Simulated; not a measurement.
# Heat capacity of MgO from its phonons

Periclase (MgO, space group Fm3̄m, No. 225); a = 4.159 Å. The phonons behind the curve were computed with LDA by linear response on a 4 × 4 × 4 mesh of wavevectors (a plane-wave cutoff of 420 eV and 8 × 8 × 8 k-points), at the computed lattice constants.

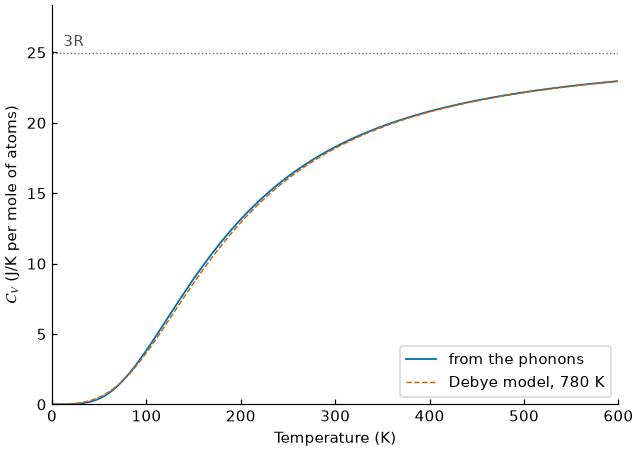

At 300 K the heat capacity is 18.3 J/K per mole of atoms, 73 % of the classical 3R = 24.9. It passes half of the classical value at 191 K. The highest phonon frequency is 715 cm⁻¹, which corresponds to 1029 K: far below that temperature the stiffest modes are hardly excited. The dashed line is a Debye model with 780 K, taken from the second moment of the spectrum. It departs most near 146 K, where it is 0.3 J/K lower than the sum over the computed modes. All of this is harmonic, at constant volume.

Cost of the run (DFPT phonons, LDA, MgO, 2 atoms, k-mesh 8×8×8, cutoff 420 eV, q-mesh 4×4×4): 48 s of wall time on 4 threads of Arm Neoverse N1, shared host.
